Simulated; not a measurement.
**Sr2GaSbO6 (I4/m): converging the G0W0 gap**

Aim: see how the G0W0 gap of Sr2GaSbO6 (I4/m) on LDA moves with empty bands and screening cutoff, and what each rung costs.

Calculated with an electronic-structure code; G0W0 on LDA, plane waves, PAW; PAW set soft_1.

**1. The starting structure**

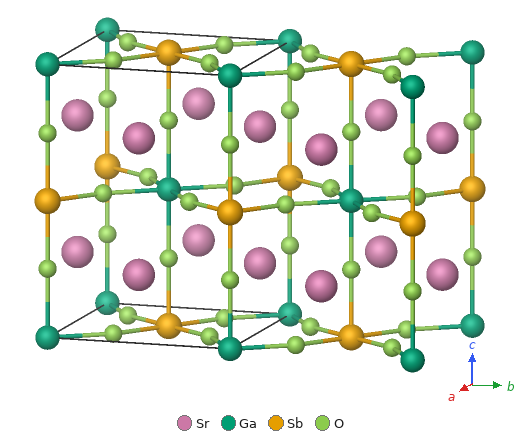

Start, viewed slightly off an axis; strontium pink, gallium teal, antimony orange, oxygen green. 1×2×1 cells are drawn. This picture shows the conventional cell, with its axes. Some periodic images of atoms are drawn too.

Structure file:

```cif
data_structure
_symmetry_space_group_name_H-M 'P 1'
_symmetry_Int_Tables_number 1
_cell_length_a 5.6636
_cell_length_b 5.6636
_cell_length_c 5.6636
_cell_angle_alpha 120.805
_cell_angle_beta 120.805
_cell_angle_gamma 88.612
_cell_volume 126.86
loop_
_atom_site_label
_atom_site_type_symbol
_atom_site_fract_x
_atom_site_fract_y
_atom_site_fract_z
_atom_site_occupancy
Sr1 Sr 0.75000 0.25000 0.50000 1
Sr2 Sr 0.25000 0.75000 0.50000 1
Ga3 Ga 0.00000 0.00000 0.00000 1
Sb4 Sb 0.50000 0.50000 0.00000 1
O5 O 0.79195 0.70861 0.50056 1
O6 O 0.29139 0.79195 0.08334 1
O7 O 0.70861 0.20805 0.91666 1
O8 O 0.20805 0.29139 0.49944 1
O9 O 0.74791 0.74791 0.00000 1
O10 O 0.25209 0.25209 0.00000 1
```

The cell and positions are those that the Materials Project relaxed with its own functionals (PBE, PBE+U or r2SCAN), kept fixed. Spin-orbit coupling is left out unless a step names it.

**2. 95 empty bands, screening to 48 eV**

Now the one-shot GW correction: screening in the RPA, then the self-energy of the levels asked for. This step takes PAW set soft_1 files.

Contents of input.yaml:

```yaml
crystal:
  lattice:
    - [-2.797294, 2.797294, 4.052986]
    - [2.797294, -2.797294, 4.052986]
    - [2.797294, 2.797294, -4.052986]
  atoms:
    - { symbol: Sr, position: [0.75, 0.25, 0.5] }
    - { symbol: Sr, position: [0.25, 0.75, 0.5] }
    - { symbol: Ga, position: [0.0, 0.0, 0.0] }
    - { symbol: Sb, position: [0.5, 0.5, 0.0] }
    - { symbol: O, position: [0.791948, 0.708613, 0.500561] }
    - { symbol: O, position: [0.291387, 0.791948, 0.083335] }
    - { symbol: O, position: [0.708613, 0.208052, 0.916665] }
    - { symbol: O, position: [0.208052, 0.291387, 0.499439] }
    - { symbol: O, position: [0.747908, 0.747908, 0.0] }
    - { symbol: O, position: [0.252092, 0.252092, 0.0] }
kpoints:
  mp_grid: { grid: [4, 4, 4] }
hamiltonian:
  xc: lda
  pseudopotentials: { kind: paw, paw: { folder: soft_1 }, xc_functional: pbe }
scf:
  occupations: { method: fixed }
gw:
  n_empty_bands: 95
  ecut_chi: 48
  qp_bands: [v3, c3]
  qp_kpoints: band_edges
  screening: { model: contour_deformation }
```

On the command line:

```
> dft run input.yaml --threads 2 --pin off --max-ram 92160MiB --backend cuda --events-out ev --progress --plain --runs-dir out --devices 1 --max-vram 13GiB
```

Numbers of over 12 decimals in the logs are rounded to 6 here.

The log of the run:

```text
GPUs: using 1 of 1 available (devices: 1).
Engine: dft, x86_64-unknown-linux-gnu
Pseudopotentials: kind: paw
Pseudopotential: Sr, paw, valence charge 10, recommended cutoff 420 eV (normal), soft_1/Sr.paw
Pseudopotential: Ga, paw, valence charge 13, recommended cutoff 420 eV (normal), soft_1/Ga.paw
Pseudopotential: Sb, paw, valence charge 15, recommended cutoff 420 eV (normal), soft_1/Sb.paw
Pseudopotential: O, paw, valence charge 6, recommended cutoff 420 eV (normal), soft_1/O.paw
Functional definition: SPW92
  exchange = slater_x
  correlation = pw_c
device memory: the entry about to start is reckoned to put 1.9 GiB on a device that reports 55.3 GiB free (of which the cap on the GPU budget leaves the run 13.0 GiB)
GPU FFT provider: cuFFT
GPU libraries: cuBLAS 13.8.2, cuFFT 12.4.0, cuSOLVER 12.3.4
Crystal: 10 atoms, lattice volume = 126.856 Å³
Basis set: ecut = 420 eV, 2469 PW (Γ)
Bands: 52, of which v1, the nominal top of the filled ones, is band 42 counted from 1 (41 counted from 0)
Symmetry: 8 space group operations
Space group: I4/m (ITA 87), of the structure as read, at distance tolerance 5.0e-5 Å
k-points: 14 of 64
Non-local potential: Sr, projectors of the file, l = 0: 3, l = 1: 2, l = 2: 2
Non-local potential: Ga, projectors of the file, l = 0: 2, l = 1: 2, l = 2: 3, l = 3: 1
Non-local potential: Sb, projectors of the file, l = 0: 2, l = 1: 2, l = 2: 2, l = 3: 1
Non-local potential: O, projectors of the file, l = 0: 2, l = 1: 2, l = 2: 1
PAW form: soft (Blöchl's): semilocal exchange-correlation on the pseudo side does not see the compensation charge
PAW frozen core: Sr, regenerated for the run's functional, and the local potential with it (the file was generated under x = pbe(κ = 0.804, μ = 0.219515), c = pbe(β = 0.066725))
PAW frozen core: Ga, regenerated for the run's functional, and the local potential with it (the file was generated under x = pbe(κ = 0.804, μ = 0.219515), c = pbe(β = 0.066725))
PAW frozen core: Sb, regenerated for the run's functional, and the local potential with it (the file was generated under x = pbe(κ = 0.804, μ = 0.219515), c = pbe(β = 0.066725))
PAW frozen core: O, regenerated for the run's functional, and the local potential with it (the file was generated under x = pbe(κ = 0.804, μ = 0.219515), c = pbe(β = 0.066725))
PAW one-centre angular grid: Sr, 110 points (default); XC on 64 Gauss nodes
PAW one-centre angular grid: Ga, 590 points (default); XC on 64 Gauss nodes
PAW one-centre angular grid: Sb, 590 points (default); XC on 64 Gauss nodes
PAW one-centre angular grid: O, 110 points (default); XC on 64 Gauss nodes
Initial density: superposition of atomic densities (chi_scale 0.1, normalization cell, long waves kept (reshape's long-wave potential 0.00 eV rms))
Initial wavefunctions: pseudopotential atomic-orbital guess
GPU buffer pool allocated for 64000 grid points (all kernels)
GPU transforms: local potential and band sums: pruned to the plane-wave sphere, on 40×40×40
Functional: x = slater, c = lda
SCF iter   1: F=—  HF=-20273.840099 eV  |F-HF|=—  |Δ(HF+E_count)|=         —  Δρ=7.37e-2  dr2=6.78e0  ethr=3.10e-3  ⟨swp⟩=6.8  Hψ=3035  notcnv=0  defer=95
preconditioner: auto → Resta (q_TF=auto, 2.547 Å⁻¹)  ε∞=3.8  [insulator: Δε(μ)=1.894 eV  Ē_g=17.542 eV  n_scr=26 (ndim 8)  ℏωp=29.5 eV  f_vac=0.000  ε∞_Penn≈3.8]
SCF iter   2: F=—  HF=-20271.965032 eV  |F-HF|=—  |Δ(HF+E_count)|=    1.88e0  Δρ=3.64e-2  dr2=1.92e0  ethr=3.10e-3  ⟨swp⟩=3.4  Hψ=1386  notcnv=0  defer=89
SCF iter   3: F=—  HF=-20271.309060 eV  |F-HF|=—  |Δ(HF+E_count)|=   6.56e-1  Δρ=1.83e-2  dr2=3.13e-1  ethr=2.28e-3  ⟨swp⟩=3.6  Hψ=1513  notcnv=0  defer=105
SCF iter   4: F=—  HF=-20271.197216 eV  |F-HF|=—  |Δ(HF+E_count)|=   1.12e-1  Δρ=4.45e-3  dr2=1.81e-2  ethr=3.73e-4  ⟨swp⟩=3.1  Hψ=1284  notcnv=0  defer=110
SCF iter   5: F=—  HF=-20271.194879 eV  |F-HF|=—  |Δ(HF+E_count)|=   2.34e-3  Δρ=1.99e-3  dr2=3.78e-3  ethr=2.15e-5  ⟨swp⟩=2.9  Hψ=1310  notcnv=0  defer=112
SCF iter   6: F=—  HF=-20271.193790 eV  |F-HF|=—  |Δ(HF+E_count)|=   1.09e-3  Δρ=5.85e-4  dr2=3.46e-4  ethr=4.50e-6  ⟨swp⟩=2.1  Hψ=1173  notcnv=0  defer=112
SCF iter   7: F=—  HF=-20271.193748 eV  |F-HF|=—  |Δ(HF+E_count)|=   4.12e-5  Δρ=1.74e-4  dr2=2.64e-5  ethr=4.12e-7  ⟨swp⟩=2.0  Hψ=1106  notcnv=0  defer=112
SCF iter   8: F=—  HF=-20271.193742 eV  |F-HF|=—  |Δ(HF+E_count)|=   6.27e-6  Δρ=5.78e-5  dr2=3.22e-6  ethr=3.14e-8  ⟨swp⟩=2.0  Hψ=1183  notcnv=0  defer=108
SCF iter   9: F=—  HF=-20271.193743 eV  |F-HF|=—  |Δ(HF+E_count)|=   6.81e-7  Δρ=1.72e-5  dr2=2.85e-7  ethr=3.83e-9  ⟨swp⟩=2.1  Hψ=1112  notcnv=0  defer=108
SCF iter  10: F=-20271.193743 eV  HF=-20271.193743 eV  |F-HF|=5.40e-9  |Δ(HF+E_count)|=   7.17e-8  Δρ=3.24e-6  dr2=1.43e-8  ethr=1.19e-10  ⟨swp⟩=16.1  Hψ=3694  notcnv=0
SCF 1 converged in 10 iterations: F = -20271.193743 eV  dr2 = 1.43e-8
  greatest PAW one-centre occupation: 0.999 electrons in one spin orbital (limit 2), on the Sb atom at site 3 (counted from 0), in its partial waves of l = 2
device memory: the entry about to start is reckoned to put 2.4 GiB on a device that reports 56.9 GiB free (of which the cap on the GPU budget leaves the run 13.0 GiB)
NSCF: frozen V_eff on 14 k-points
the band table was solved once the SCF had ended and its energy, with any forces and stress, was formed, with the checks that follow a solve (3006 applications of the Hamiltonian). They found nothing against the state; the energy, forces and stress were not computed again (output.eigenvalues in the input reference)
device memory: the entry about to start is reckoned to put 2.7 GiB on a device that reports 56.7 GiB free (of which the cap on the GPU budget leaves the run 13.0 GiB)
NSCF: frozen V_eff on 14 k-points
G₀W₀ screening: q 1/14
[... further progress lines ...]
device memory: the entry about to start is reckoned to put 0.8 GiB on a device that reports 54.8 GiB free (of which the cap on the GPU budget leaves the run 13.0 GiB)
NSCF: frozen V_eff on 1 k-points
device memory: the entry about to start is reckoned to put 0.8 GiB on a device that reports 54.8 GiB free (of which the cap on the GPU budget leaves the run 13.0 GiB)
NSCF: frozen V_eff on 1 k-points
SCF converged after 10 iterations
Free energy (F): -20271.193743 eV
Harris-Foulkes:  -20271.193743 eV  (|F-HF|=5.40e-9)
Internal energy: -20271.193743 eV  (E = F + TS)
E sigma→0 (E₀):  -20271.193743 eV
Fermi energy:    8.937302 eV
--- Per-component energies (eV) ---
  E_band       = -248.907993
  E_kinetic    = 1751.317557
  E_local      = -5872.564894  (includes V_loc(G=0)·N_el)
  E_nonlocal   = 1113.882941
  E_hartree    = 2456.471799
  E_xc         = -930.620166
  E_vxc        = -1002.321950  (∫ρ·V_xc dr)
  E_paw        = -12422.530255  (= ΣΔE_a)
  E_vpaw       = -1152.166319  (= ΣTr[D̂ρ^β])
  E_aug_tail   = 0.004541  (compensation charges beyond the density's cutoff)
  E_ewald      = -6370.612356
  E_core_change = 3.457091  (= ΣΔE_core)
  E_smearing   = -0.000000  (= −TS)
  E_closure    = -0.000000  (closes the sum)
  Σ components = -20271.193743   (vs F -20271.193743, Δ=0.00e0)
--- Band table (eV; the first three rows and the last of 14) ---
  k-point 0: bands = [... 38 lower, 8.3308, 8.3308, 8.9371, 8.9371, 10.1452, 14.3518, 14.5938, 14.7209, ... 6 higher]
  k-point 1: bands = [... 38 lower, 8.1638, 8.3143, 8.3563, 8.9373, 11.5306, 15.1705, 15.4177, 15.4473, ... 6 higher]
  k-point 2: bands = [... 38 lower, 7.8308, 7.8612, 8.0999, 8.9222, 13.2637, 16.0749, 16.0828, 16.2961, ... 6 higher]
  k-point 13: bands = [... 38 lower, 7.8917, 8.1095, 8.1095, 8.9026, 13.4382, 15.7790, 15.8672, 16.0600, ... 6 higher]
--- G₀W₀: contour deformation, 6 samples at zero and on the imaginary axis and 3 off it, 64 q-points, 95 empty bands' worth ---
  eigenvalues of the whole cell's RPA ε∞ on this k-mesh (on a slab, of 1 + 4πα/V) = 4.7305, 4.7479, 4.7479; static W/v taken at q = 0 is 0.210878
  gw.qp_kpoints: band_edges: 14 of 14 stored k-points solved, in 1 pass; an edge of the gap read off the rows below is read off those points alone
    ik  band        ε_KS         Σx   Σc(E_QP)       V_xc       Z   E_QP_lin       E_QP  E_QP is
     0    40      8.3308   -25.8235     4.9503   -20.6973  0.7499     8.1542     8.1549  root
     0    41      8.9371   -26.2560     5.1648   -20.8508  0.7535     8.6956     8.6967  root
     0    42      8.9371   -26.2560     5.1648   -20.8508  0.7535     8.6956     8.6967  root
     0    43     10.1452   -16.8430    -1.8211   -20.0201  0.8046    11.5169    11.5012  root
     0    44     14.3518    -6.3148    -4.0550   -11.9013  0.8339    15.9179    15.8833  root
     0    45     14.5938    -9.2119    -4.0552   -14.8923  0.8247    16.2586    16.2189  root
     1    40      8.3143   -25.4194     5.1220   -19.9843  0.7479     7.9990     8.0014  root
     1    41      8.3563   -25.7386     5.1021   -20.3744  0.7456     8.0925     8.0942  root
     1    42      8.9373   -26.2581     5.1707   -20.8467  0.7532     8.6954     8.6966  root
     1    43     11.5306   -16.0591    -2.7442   -20.5194  0.8038    13.2847    13.2467  root
     1    44     15.1705    -7.7140    -4.0927   -13.4406  0.8240    16.8489    16.8044  root
     1    45     15.4177    -9.2375    -4.1698   -15.1209  0.8153    17.1785    17.1314  root
     2    40      7.8612   -25.1189     5.0732   -19.7497  0.7476     7.5631     7.5652  root
     2    41      8.0999   -26.5566     4.7809   -21.5709  0.7520     7.8942     7.8951  root
     2    42      8.9222   -26.2091     5.1677   -20.7986  0.7529     8.6782     8.6794  root
     2    43     13.2637   -16.5724    -3.4127   -21.9608  0.7837    15.2941    15.2395  root
     2    44     16.0749   -14.5125    -4.6645   -21.4497  0.7666    18.3925    18.3475  root
     2    45     16.0828    -9.1048    -4.1630   -15.0289  0.8114    17.8980    17.8439  root
     3    40      8.4189   -25.6113     4.9905   -20.4073  0.7476     8.2042     8.2053  root
     3    41      8.6532   -25.9260     5.0719   -20.6095  0.7523     8.4074     8.4086  root
     3    42      8.7550   -26.0700     5.1525   -20.6591  0.7522     8.4953     8.4967  root
     3    43     11.2020   -16.1053    -2.5766   -20.3382  0.8042    12.8903    12.8583  root
     3    44     14.6697   -11.0658    -4.1033   -16.9128  0.8074    16.4540    16.4134  root
     3    45     14.9624    -6.8099    -4.0994   -12.5123  0.8287    16.6062    16.5653  root
[...]
12    44     14.9329   -13.9410    -4.1526   -20.1349  0.7852    17.0276    16.9743  root
    12    45     16.2365    -8.5493    -4.1935   -14.5367  0.8132    18.0910    18.0305  root
    13    40      8.1095   -25.4937     5.1097   -20.1399  0.7428     7.8639     7.8655  root
    13    41      8.1095   -25.4937     5.1097   -20.1399  0.7428     7.8639     7.8655  root
    13    42      8.9026   -26.3537     5.0797   -21.0659  0.7509     8.6936     8.6945  root
    13    43     13.4382   -16.7043    -3.4669   -22.1778  0.7816    15.5050    15.4448  root
    13    44     15.7790    -8.4941    -4.0137   -14.2535  0.8143    17.5776    17.5246  root
    13    45     15.8672    -8.8554    -4.0971   -14.6548  0.8164    17.6183    17.5695  root
```

Run time: 19 s. Hardware: 1 × NVIDIA H100 80GB HBM3 (shared by 6 runs) with 2 threads of AMD EPYC 7R13 (Zen 3), shared host; peak memory 1.2 GiB; 15 s of CPU time.

The column dr2 measures how far the density is from self-consistency, as an energy; F and HF (Harris–Foulkes) agree once it is small.

This step gave:

* bands summed: 137
* RPA ε∞ on this mesh (eigenvalues): 4.730, 4.748, 4.748
* plane waves in the screening matrix: 105
* q-points in the mesh: 64
* G0W0 gap on the mesh: 2.804 eV
* k of the valence top: 0, 0, 0
* k of the conduction bottom: 0, 0, 0
* starting gap on the mesh: 1.208 eV
* Z at the valence top: 0.7535
* Z at the conduction bottom: 0.8046
* least direct G0W0 gap on the computed points: 2.804 eV

The gap on the mesh goes from 1.21 eV to 2.80 eV, a correction of +1.60 eV. Between the two edge states, bare exchange in place of the xc potential would open the gap by 8.58 eV, and correlation takes back 6.99 eV.

**3. 270 empty bands, screening to 96 eV**

Bands and screening cutoff are moved together, since each hides the error of the other.

input.yaml: that of step 2 with these lines changed.

```diff
@@ -24,4 +24,4 @@
 gw:
-  n_empty_bands: 95
-  ecut_chi: 48
+  n_empty_bands: 270
+  ecut_chi: 96
   qp_bands: [v3, c3]
```

The log of the run:

```text
GPUs: using 1 of 1 available (devices: 1).
[...]
GPU FFT provider: cuFFT
GPU libraries: cuBLAS 13.8.2, cuFFT 12.4.0, cuSOLVER 12.3.4
Crystal: 10 atoms, lattice volume = 126.856 Å³
Basis set: ecut = 420 eV, 2469 PW (Γ)
Bands: 52, of which v1, the nominal top of the filled ones, is band 42 counted from 1 (41 counted from 0)
Symmetry: 8 space group operations
[...]
k-points: 14 of 64
[...]
GPU buffer pool allocated for 64000 grid points (all kernels)
[...]
SCF iter   1: F=—  HF=-20273.840099 eV  |F-HF|=—  |Δ(HF+E_count)|=         —  Δρ=7.37e-2  dr2=6.78e0  ethr=3.10e-3  ⟨swp⟩=6.8  Hψ=3035  notcnv=0  defer=95
[...]
SCF iter  10: F=-20271.193743 eV  HF=-20271.193743 eV  |F-HF|=5.40e-9  |Δ(HF+E_count)|=   7.17e-8  Δρ=3.24e-6  dr2=1.43e-8  ethr=1.19e-10  ⟨swp⟩=16.1  Hψ=3694  notcnv=0
SCF 1 converged in 10 iterations: F = -20271.193743 eV  dr2 = 1.43e-8
[...]
NSCF: frozen V_eff on 14 k-points
[...]
G₀W₀ screening: q 1/14
[... further progress lines ...]
[...]
SCF converged after 10 iterations
Free energy (F): -20271.193743 eV
[...]
Internal energy: -20271.193743 eV  (E = F + TS)
E sigma→0 (E₀):  -20271.193743 eV
Fermi energy:    8.937302 eV
[...]
--- Band table (eV; the first three rows and the last of 14) ---
  k-point 0: bands = [... 38 lower, 8.3308, 8.3308, 8.9371, 8.9371, 10.1452, 14.3518, 14.5938, 14.7209, ... 6 higher]
  k-point 1: bands = [... 38 lower, 8.1638, 8.3143, 8.3563, 8.9373, 11.5306, 15.1705, 15.4177, 15.4473, ... 6 higher]
  k-point 2: bands = [... 38 lower, 7.8308, 7.8612, 8.0999, 8.9222, 13.2637, 16.0749, 16.0828, 16.2961, ... 6 higher]
  k-point 13: bands = [... 38 lower, 7.8917, 8.1095, 8.1095, 8.9026, 13.4382, 15.7790, 15.8672, 16.0600, ... 6 higher]
[...]
bands read: the sum over 312 bands ends inside a degenerate multiplet in 1 slot, whose members it reads at an even weight; the widest, k=9: bands 312 to 313 (counted from 1) at 1/2 each
[...]
`?` marks the rows in doubt; gw_qp.tsv's column doubts and the gw_qp event give each row's grounds
[...]
0    40      8.3308   -25.8235     4.7276   -20.6973  0.7429     7.9286     7.9321  root
     0    41      8.9371   -26.2560     4.9605   -20.8508  0.7467     8.4885     8.4924  root
     0    42      8.9371   -26.2560     4.9605   -20.8508  0.7467     8.4885     8.4924  root
     0    43     10.1452   -16.8430    -2.1225   -20.0201  0.7958    11.2138    11.1998  root
     0    44     14.3518    -6.3148    -4.3792   -11.9013  0.8318    15.5967    15.5592  root ?
     0    45     14.5938    -9.2119    -4.4015   -14.8923  0.8200    15.9020    15.8727  root
     1    40      8.3143   -25.4194     4.9274   -19.9843  0.7424     7.8004     7.8068  root
     1    41      8.3563   -25.7386     4.9078   -20.3744  0.7390     7.8945     7.8999  root
     1    42      8.9373   -26.2581     4.9662   -20.8467  0.7464     8.4882     8.4921  root
[...]
13    42      8.9026   -26.3537     4.8817   -21.0659  0.7432     8.4929     8.4965  root
    13    43     13.4382   -16.7043    -3.8828   -22.1778  0.7748    15.0819    15.0289  root
    13    44     15.7790    -8.4941    -4.3486   -14.2535  0.8105    17.2288    17.1897  root
    13    45     15.8672    -8.8554    -4.4200   -14.6548  0.8113    17.2826    17.2465  root
```

The job ended after 41 s (1 × NVIDIA H100 80GB HBM3 (shared by 6 runs) with 2 threads; peak memory 1.5 GiB; 47 s of CPU time).

Numbers from this step:

```
bands summed                                 : 312
RPA ε∞ on this mesh (eigenvalues)            : 4.706, 4.718, 4.718
plane waves in the screening matrix          : 275
q-points in the mesh                         : 64
G0W0 gap on the mesh                         : 2.703 eV
k of the valence top                         : -0.5, -0.5, -0.5
k of the conduction bottom                   : 0, 0, 0
starting gap on the mesh                     : 1.208 eV
Z at the valence top                         : 0.7432
Z at the conduction bottom                   : 0.7958
least direct G0W0 gap on the computed points : 2.707 eV
```

Against the run with 4×4×4 mesh, 95 empty bands, screening to 48 eV, PAW set soft_1 files, the gap moves by −0.10 eV.

**4. 582 empty bands, screening to 160 eV**

input.yaml: that of step 3 with these lines changed.

```diff
@@ -24,4 +24,4 @@
 gw:
-  n_empty_bands: 270
-  ecut_chi: 96
+  n_empty_bands: 582
+  ecut_chi: 160.0
   qp_bands: [v3, c3]
```

The log of the run:

```text
GPUs: using 1 of 1 available (devices: 1).
[...]
GPU FFT provider: cuFFT
GPU libraries: cuBLAS 13.8.2, cuFFT 12.4.0, cuSOLVER 12.3.4
Crystal: 10 atoms, lattice volume = 126.856 Å³
Basis set: ecut = 420 eV, 2469 PW (Γ)
Bands: 52, of which v1, the nominal top of the filled ones, is band 42 counted from 1 (41 counted from 0)
Symmetry: 8 space group operations
[...]
k-points: 14 of 64
[...]
13    41      8.1095   -25.4937     4.6800   -20.1399  0.7324     7.4220     7.4357  root
    13    42      8.9026   -26.3537     4.6399   -21.0659  0.7390     8.2449     8.2548  root
    13    43     13.4382   -16.7043    -4.1817   -22.1778  0.7704    14.7643    14.7299  root
    13    44     15.7790    -8.4941    -4.5245   -14.2535  0.8092    17.0462    17.0138  root
    13    45     15.8672    -8.8554    -4.5930   -14.6548  0.8098    17.1142    17.0735  root ?
[key lines of the parts left out:]
SCF converged after 10 iterations
Free energy (F): -20271.193743 eV
Fermi energy:    8.937302 eV
```

Elapsed: 44 s, on 1 × NVIDIA H100 80GB HBM3 (shared by 6 runs) with 2 threads; peak memory 2.6 GiB; 71 s of CPU time.

This step gave:

| Item | Value |
| --- | --- |
| bands summed | 624 |
| RPA ε∞ on this mesh (eigenvalues) | 4.664, 4.676, 4.676 |
| plane waves in the screening matrix | 577 |
| G0W0 gap on the mesh | 2.712 eV |
| k of the valence top | -0.5, -0.5, -0.5 |
| k of the conduction bottom | 0, 0, 0 |
| starting gap on the mesh | 1.208 eV |
| least direct G0W0 gap on the computed points | 2.716 eV |

Against the run with 4×4×4 mesh, 270 empty bands, screening to 96 eV, PAW set soft_1 files, the gap moves by +0.009 eV.

(Continued in part 2 of 2.)

[Paths, hosts, dates, memory and timing lines, banners, echoed tables and standing remarks are left out of the program output.]

[Logs are printed without paths, hosts, clocks, repeated set-up lines and the standing remarks that a program may print on its own settings, such as how far it seeks lower states.]

[Runs of the session that timed out or met a known fault of the program may be left out.]

[Cells called generated may have been cut or substituted from an entry of the Crystallography Open Database or the Materials Project.]

[Hosts, paths, dates, database ids (printed as entryN), source tags and the programs' standing remarks are cut or masked in the printed files.]
